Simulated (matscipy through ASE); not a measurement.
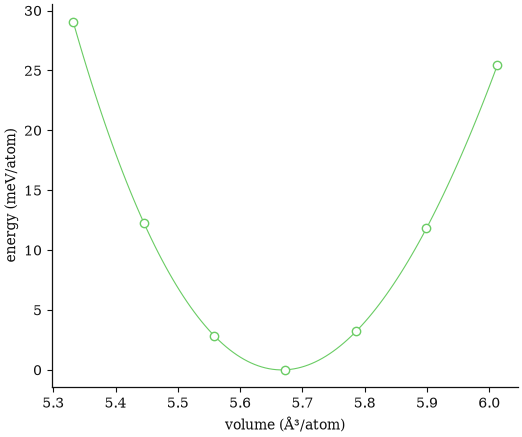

The figure shows the energy against volume for C, space group P6_3/mmc (No. 194).

Cell as given: a = 2.522 Å, b = 2.522 Å, c = 12.356 Å, α = 90.00°, β = 90.00°, γ = 120.00°; 12 atoms.

How it was computed, with matscipy through ASE ASE 3.29.0, matscipy 1.3.0: interatomic potential or force field; energies at scaled volumes of the given cell, shape and fractions fixed unless a setting frees them, counted from the fit's minimum, third-order Birch-Murnaghan fit.

| setting | value |
| --- | --- |
| method | Tersoff-Brenner |
| potentials | Matsunaga_Fisher_Matsubara_Jpn_J_Appl_ Phys_39_48_B_C_N |

How stiff is the solid, and where is its volume at rest?

A third-order Birch–Murnaghan fit gives V0 = 5.67 Å³/atom, B0 = 426 GPa and B′ = 3.9.

Note: shape and atomic fractions are frozen while scaling, which makes layered, chain and framework solids too stiff.

Time and hardware: the calculation behind this took 0.75 s of wall time on one thread of Arm Neoverse V2. The host was shared with other jobs.
